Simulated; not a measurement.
# Formation energy of V_Cl in NaCl

A Cl vacancy (V_Cl) in NaCl (Fm3̄m), in a supercell of 54 atoms. The energies are PBEsol results of an electronic-structure code. Formation energies are given with chemical potentials of the pure elements. For Cl this is the Cl-rich limit, where the defect costs the most; under Na-rich conditions every energy is 3.71 eV lower. The solid line is the lowest formation energy, dotted lines continue each charge state, and the slope is the charge.

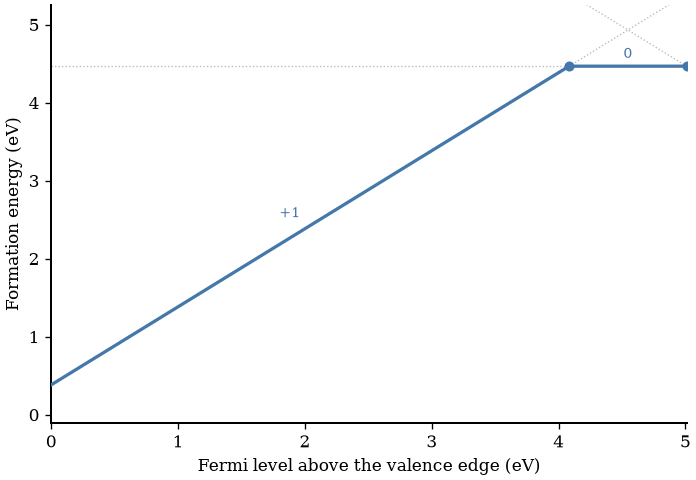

## Read from the plot

1. Which charge state is the lowest with the Fermi level 1.0 eV above the valence edge, and what does the defect cost there?
2. Where is the level ε(0/−1)?
3. Does it act as a donor or an acceptor when the Fermi level is in the middle of the gap?

## Answers

1. +1, at 1.38 eV.
2. 5.01 eV above the valence edge, which is 0.00 eV below the conduction edge.
3. As a donor: it is positively charged.

Levels within about 0.2 eV of a band edge can't be told from shallow ones in a cell of 54 atoms. Charge states from +1 to −1 were run. Charged states carry corrections for the periodic images and the potential's zero, of up to 0.45 eV. The gap of 5.01 eV is that of PBEsol, which is as a rule too small; with a hybrid functional levels can move by an eV or more too.

Unless a measurement is named, the values are calculated.

Wall times in the study that this comes from, which may hold more runs than are used here, all on 4 threads of Intel Xeon Platinum 8259CL at 2.50GHz (Skylake/Cascade Lake), shared host:

| run | level | formula | atoms | charge | k-mesh | cutoff | runs | wall time |
| --- | --- | --- | --- | --- | --- | --- | --- | --- |
| SCF | PBEsol | NaCl | 2 | 0 | 9×9×9 | 420 eV | 1 | 6.3 s |
| SCF | PBEsol | NaCl | 54 | 0 | 1×1×1 | 420 eV | 2 | 7.2 to 13 s each |
| relaxation of atoms | PBEsol | Na27Cl26 | 53 | -1 | 1×1×1 | 420 eV | 1 | 59 s |
| relaxation of atoms | PBEsol, spin-polarised | Na27Cl26 | 53 | 0 | 1×1×1 | 420 eV | 1 | 86 s |
| relaxation of atoms | PBEsol | Na27Cl26 | 53 | +1 | 1×1×1 | 420 eV | 1 | 56 s |
| SCF and bands | PBEsol | NaCl | 2 | 0 | 9×9×9 | 420 eV | 2 | 0.95 to 1.4 s each |
| SCF, from a saved state | PBEsol | Na27Cl26 | 53 | -1 | 2×2×2 | 420 eV | 1 | 73 s |
| SCF, from a saved state | PBEsol, spin-polarised | Na27Cl26 | 53 | 0 | 2×2×2 | 420 eV | 2 | 2.9 to 3 min each |
| SCF and fields at the nuclei, from a saved state | PBEsol, spin-polarised | Na27Cl26 | 53 | 0 | 2×2×2 | 420 eV | 1 | 3.4 min |
| SCF, from a saved state | PBEsol | Na27Cl26 | 53 | +1 | 2×2×2 | 420 eV | 1 | 90 s |
| SCF | PBEsol | NaCl | 54 | 0 | 2×2×2 | 420 eV | 1 | 28 s |
| place-levels (post-processing) | PBEsol | Na27Cl26 | 53 | 0 | – | – | 1 | 0.9 s |

Each time is that of one step. Some steps read the files of earlier runs, which need not all be listed here.
